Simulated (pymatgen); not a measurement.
# Sr₄Ti₃O₁₀ seen with X-rays and with neutrons

Sr₄Ti₃O₁₀ (space group I4/mmm, No. 139); a = 3.911 Å and c = 28.183 Å (computed by DFT). The two patterns below are simulations from the same structure, for Cu Kα radiation (1.5418 Å) and neutrons of 2.52 Å (without magnetic scattering). The axis d doesn’t depend on the wavelength, so lines of the same planes stand at the same place.

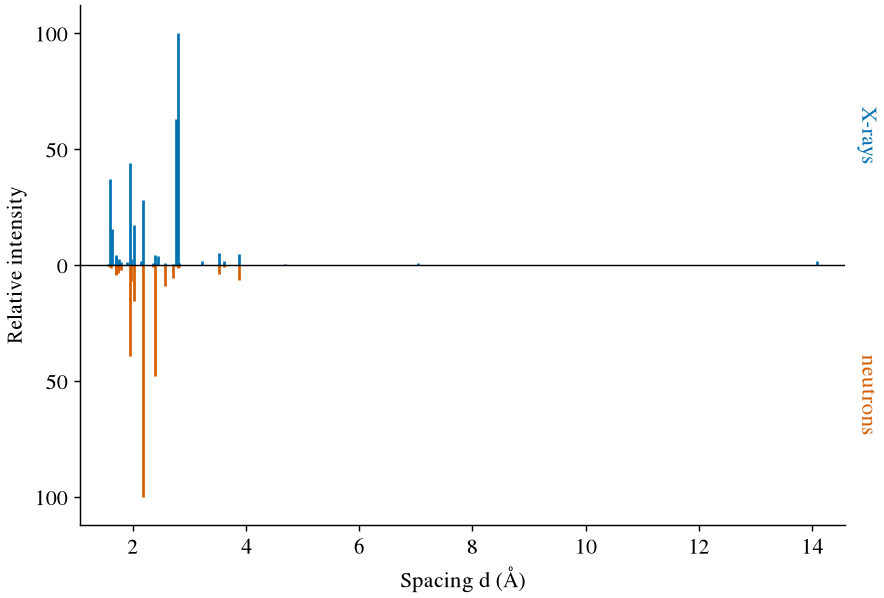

In the range that both cover, (107) (d = 2.805 Å) is the strongest line with X-rays and (118) (d = 2.175 Å) with neutrons. (118) goes from 28 % with X-rays to 100 % with neutrons. (107) goes from 100 % with X-rays to 1 % with neutrons. X-rays scatter from electrons, so Sr with 38 of them outweighs O with 8, and the atoms' scattering falls off towards small d. Neutrons scatter from nuclei, without such a fall-off, and with scattering lengths that have nothing to do with the number of electrons: 7.0 fm for Sr, −3.4 fm for Ti and 5.8 fm for O. The negative sign of Ti means a phase opposite to that of the other nuclei. The X-ray pattern was computed with the atoms at rest, the neutron pattern with B factors of 1.0 to 1.4 Å². Both patterns are scaled to their strongest line in the range shown; lines under about 0.5 % are missing. The structure is taken as given: this run doesn't tell whether it is the form that the compound takes at room conditions.

Run times and hardware (pymatgen, Sr4Ti3O10), all on 1 thread of Arm Neoverse V1, shared host:

| run | wall time |
| --- | --- |
| X-ray powder pattern | 1.5 s |
| neutron powder pattern | 1.5 s |
